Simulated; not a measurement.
## Single-point calculation of SnBi$_{3}$

SnBi$_{3}$ (I4/mmm, 4 atoms in the cell), computed with DFT PBEsol, scalar-relativistic, plane waves, PAW, no spin polarisation.

The structure derives from a Materials Project entry. It belongs to a series of runs on one base structure; here: smearing: gaussian 0.01 eV. Figures and captions count atoms from 1; the log counts them from 0 in places.

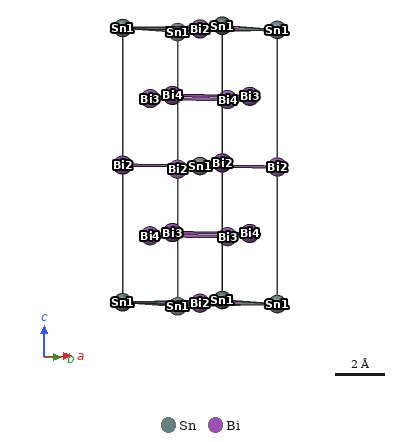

*The structure as given in the input (ball-and-stick view of the cell 2 times as large as that of the calculation, set on its symmetry axes, seen at an oblique angle; atoms are numbered from 1 in the order of the input).*

Near neighbours in the crystal (not all of them lie inside the picture): Sn has 4 Bi at 3.32 Å; Bi has 4 Sn at 3.32 Å; Bi has 4 Bi at 3.32 Å.

**Input**
```yaml
crystal:
  lattice:
    - [-2.350581, 2.350581, 5.664045]
    - [2.350581, -2.350581, 5.664045]
    - [2.350581, 2.350581, -5.664045]
  atoms:
    - { symbol: Sn, position: [0.0, 0.0, 0.0] }
    - { symbol: Bi, position: [0.5, 0.5, 0.0] }
    - { symbol: Bi, position: [0.25, 0.75, 0.5] }
    - { symbol: Bi, position: [0.75, 0.25, 0.5] }
basis:
  ecutwfc: 420
kpoints:
  mp_grid: { grid: [12, 12, 12] }
hamiltonian:
  xc: pbesol
scf:
  occupations: { method: gaussian, width: 0.01 }
output:
  forces: true
  stress: true
  eigenvalues: true
```

Hardware: 1 thread of Intel Xeon (Sapphire Rapids), 32 GiB of memory available, shared host.

Command:
```bash
dft run input.yaml --threads 1 --pin off --max-ram 2560MiB --backend cpu --events-out ev --progress --plain --runs-dir out
```

**The program's output**
```
Engine: dft, x86_64-unknown-linux-gnu
Pseudopotentials: kind: paw
Pseudopotential: Sn, paw, valence charge 14, recommended cutoff 420 eV (normal), Sn.paw
Pseudopotential: Bi, paw, valence charge 15, recommended cutoff 420 eV (normal), Bi.paw
Functional definition: PBEsol
  exchange = pbesol_x
  correlation = pbesol_c
Crystal: 4 atoms, lattice volume = 125.181 Å³
Basis set: ecut = 420 eV, 2435 PW (Γ), exchange–correlation on 90×90×90 points (8 copies of the dense FFT grid, shifted against one another)
Bands: 36, of which v1, the nominal top of the filled ones, is band 30 counted from 1 (29 counted from 0)
Symmetry: 16 space group operations
Space group: I4/mmm (ITA 139), of the structure as read, at distance tolerance 5.0e-5 Å
k-points: 163 of 1728
Non-local potential: Sn, projectors of the file, l = 0: 2, l = 1: 2, l = 2: 2, l = 3: 2
Non-local potential: Bi, projectors of the file, l = 0: 2, l = 1: 2, l = 2: 2, l = 3: 2
PAW form: soft (Blöchl's): semilocal exchange-correlation on the pseudo side does not see the compensation charge
PAW frozen core: Sn, regenerated for the run's functional, and the local potential with it (the file was generated under x = pbe(κ = 0.804, μ = 0.2195149727645171), c = pbe(β = 0.06672455060314922))
PAW frozen core: Bi, regenerated for the run's functional, and the local potential with it (the file was generated under x = pbe(κ = 0.804, μ = 0.2195149727645171), c = pbe(β = 0.06672455060314922))
PAW one-centre angular grid: Sn, 590 points (default); XC on 64 Gauss nodes
PAW one-centre angular grid: Bi, 590 points (default); XC on 64 Gauss nodes
Initial density: superposition of atomic densities (neutral atoms: chi_scale 0, normalization atom), corrected by the library's trained network
Initial wavefunctions: pseudopotential atomic-orbital guess
Functional: x = pbesol(κ = 0.804, μ = 0.12345679012345678), c = pbesol(β = 0.046)
SCF iter   1: F=—  HF=-42675.300823 eV  |F-HF|=—  |Δ(HF+E_count)|=         —  Δρ=2.24e-3  dr2=7.29e-3  ethr=1.77e-3  ⟨swp⟩=7.8  Hψ=26682  notcnv=0
preconditioner: auto → Resta (q_TF=auto, 2.407 Å⁻¹)  ε∞=2.7  [insulator: Δε(μ)=0.027 eV  Ē_g=19.358 eV  σ=0.010 eV  W_gap=0.56  n_scr=32 (ndim 8)  ℏωp=25.5 eV  f_vac=0.000  D(μ)=2.12/eV (n_scr^D=10)  ε∞_Penn≈2.7]
SCF iter   2: F=—  HF=-42675.298727 eV  |F-HF|=—  |Δ(HF+E_count)|=   2.10e-3  Δρ=1.01e-3  dr2=1.32e-3  ethr=1.24e-5  ⟨swp⟩=3.7  Hψ=12830  notcnv=0  defer=261
preconditioner: auto → Kerker (q_TF=auto, 2.407 Å⁻¹)  [metal: Δε(μ)=0.005 eV  Ē_g=19.371 eV  σ=0.010 eV  W_gap=0.27  n_scr=32 (ndim 8)  ℏωp=25.5 eV  f_vac=0.000  D(μ)=1.62/eV (n_scr^D=10)]
SCF iter   3: F=—  HF=-42675.298457 eV  |F-HF|=—  |Δ(HF+E_count)|=   2.69e-4  Δρ=3.06e-4  dr2=1.93e-4  ethr=2.23e-6  ⟨swp⟩=2.9  Hψ=10484  notcnv=0  defer=261
SCF iter   4: F=—  HF=-42675.298427 eV  |F-HF|=—  |Δ(HF+E_count)|=   3.04e-5  Δρ=7.11e-5  dr2=1.40e-5  ethr=3.27e-7  ⟨swp⟩=2.1  Hψ=6559  notcnv=0  defer=261
SCF iter   5: F=—  HF=-42675.298397 eV  |F-HF|=—  |Δ(HF+E_count)|=   2.95e-5  Δρ=1.86e-5  dr2=6.33e-7  ethr=2.37e-8  ⟨swp⟩=2.0  Hψ=7118  notcnv=0  defer=261
SCF iter   6: F=-42675.298397 eV  HF=-42675.298397 eV  |F-HF|=2.14e-8  |Δ(HF+E_count)|=   4.29e-8  Δρ=4.57e-6  dr2=4.95e-8  ethr=1.69e-10  ⟨swp⟩=9.9  Hψ=28145  notcnv=0
SCF 1 converged in 6 iterations: F = -42675.298397 eV  dr2 = 4.95e-8
  greatest PAW one-centre occupation: 0.992 electrons in one spin orbital (limit 2), on the Sn atom at site 0 (counted from 0), in its partial waves of l = 2
SCF converged after 6 iterations
Free energy (F): -42675.298397 eV
Harris-Foulkes:  -42675.298397 eV  (|F-HF|=2.14e-8)
Internal energy: -42675.298316 eV  (E = F + TS)
E sigma→0 (E₀):  -42675.298357 eV
Entropy (-TS):   -0.000081 eV (-0.020 meV/atom)
Fermi energy:    10.870586 eV
--- Per-component energies (eV) ---
  E_band       = -365.464625
  E_kinetic    = 1091.438174
  E_local      = -5156.267405  (includes V_loc(G=0)·N_el)
  E_nonlocal   = 1654.541179
  E_hartree    = 1892.965214
  E_xc         = -829.946603
  E_vxc        = -528.844626  (∫ρ·V_xc dr)
  E_paw        = -35590.871950  (= ΣΔE_a)
  E_vpaw       = -1212.263356  (= ΣTr[D̂ρ^β])
  E_aug_tail   = -0.001395  (compensation charges beyond the density's cutoff)
  E_ewald      = -5737.709626
  E_core_change = 0.554096  (= ΣΔE_core)
  E_smearing   = -0.000081  (= −TS)
  E_closure    = -0.000000  (closes the sum)
  Σ components = -42675.298397   (vs F -42675.298397, Δ=0.00e0)
--- Forces (eV/Å), atoms counted from 1 ---
  atom   1  Sn     0.00000000     0.00000000    -0.00000000
  atom   2  Bi     0.00000000     0.00000000     0.00000000
  atom   3  Bi     0.00000000     0.00000000     0.00000000
  atom   4  Bi     0.00000000     0.00000000     0.00000000
  max |Σ_I F_I| component: 4.73e-30 eV/Å
--- Stress (GPa, compression-positive) ---
       -2.522118       0.000000       0.000000
        0.000000      -2.522118      -0.000000
        0.000000      -0.000000      -2.702902
  P = ⅓ Tr σ = -2.5824 GPa (-25.824 kbar)
--- Band table (eV; the first three rows and the last of 163) ---
  k-point 0: bands = ["-12.2102", "-12.1083", "-12.1004", "-12.0643", "-12.0643", "-12.0409", "-12.0409", "-12.0354", "-12.0055", "-11.9904", "-11.9748", "-11.9700", "-11.9700", "-11.9456", "-11.8494", "-10.6857", "-10.6704", "-10.6704", "-10.6420", "-10.6337", "-2.2347", "0.5555", "1.9239", "5.0729", "6.0613", "8.1327", "8.1327", "8.6829", "8.6829", "10.6273", "10.9573", "13.1101", "13.1101", "15.6739", "16.3453", "16.3453"]
  k-point 1: bands = ["-12.1993", "-12.1031", "-12.0952", "-12.0674", "-12.0598", "-12.0414", "-12.0406", "-12.0328", "-12.0038", "-11.9891", "-11.9811", "-11.9744", "-11.9684", "-11.9500", "-11.8617", "-10.6856", "-10.6707", "-10.6704", "-10.6419", "-10.6364", "-2.1488", "0.5798", "1.7473", "4.8511", "6.1678", "7.8314", "8.2828", "8.5412", "9.1616", "11.0941", "11.3357", "12.1045", "13.2143", "15.3254", "15.4740", "16.4176"]
  k-point 2: bands = ["-12.1749", "-12.0839", "-12.0815", "-12.0738", "-12.0475", "-12.0431", "-12.0404", "-12.0273", "-12.0000", "-11.9958", "-11.9855", "-11.9854", "-11.9711", "-11.9617", "-11.8897", "-10.6852", "-10.6715", "-10.6707", "-10.6425", "-10.6416", "-1.8944", "0.6360", "1.3395", "4.4456", "6.4776", "7.2419", "7.5907", "9.6333", "10.1517", "10.5863", "11.9229", "12.0977", "13.4857", "13.5206", "14.7904", "16.6115"]
  k-point 162: bands = ["-12.2091", "-12.1151", "-12.1058", "-12.1019", "-12.1019", "-12.0224", "-12.0187", "-12.0066", "-11.9945", "-11.9945", "-11.9787", "-11.9787", "-11.9471", "-11.9459", "-11.8494", "-10.6848", "-10.6693", "-10.6693", "-10.6415", "-10.6338", "-1.6100", "-0.6876", "1.9025", "4.6977", "7.1766", "7.1766", "10.1370", "10.2861", "10.3973", "10.3973", "11.5461", "12.1321", "14.0222", "14.0222", "14.6197", "14.7112"]
```

**Summary**

```json
{"quantity": "outcome", "value": "converged"}
{"quantity": "space group (tolerance 0.01 Å)", "value": "I4/mmm (139)"}
{"quantity": "electrons treated", "value": "59"}
{"quantity": "free energy", "value": "−42675.2984 eV"}
{"quantity": "Fermi energy", "value": "10.871 eV"}
{"quantity": "gap on the k-point mesh", "value": "none (metallic)"}
{"quantity": "pressure", "value": "−2.58 GPa"}
{"quantity": "largest force (length of the vector)", "value": "under 0.001 eV/Å"}
{"quantity": "wall time", "value": "21 s"}
{"quantity": "peak memory", "value": "0.81 GiB"}
```

**Remarks**

Spin–orbit coupling is left out, which matters for Bi.
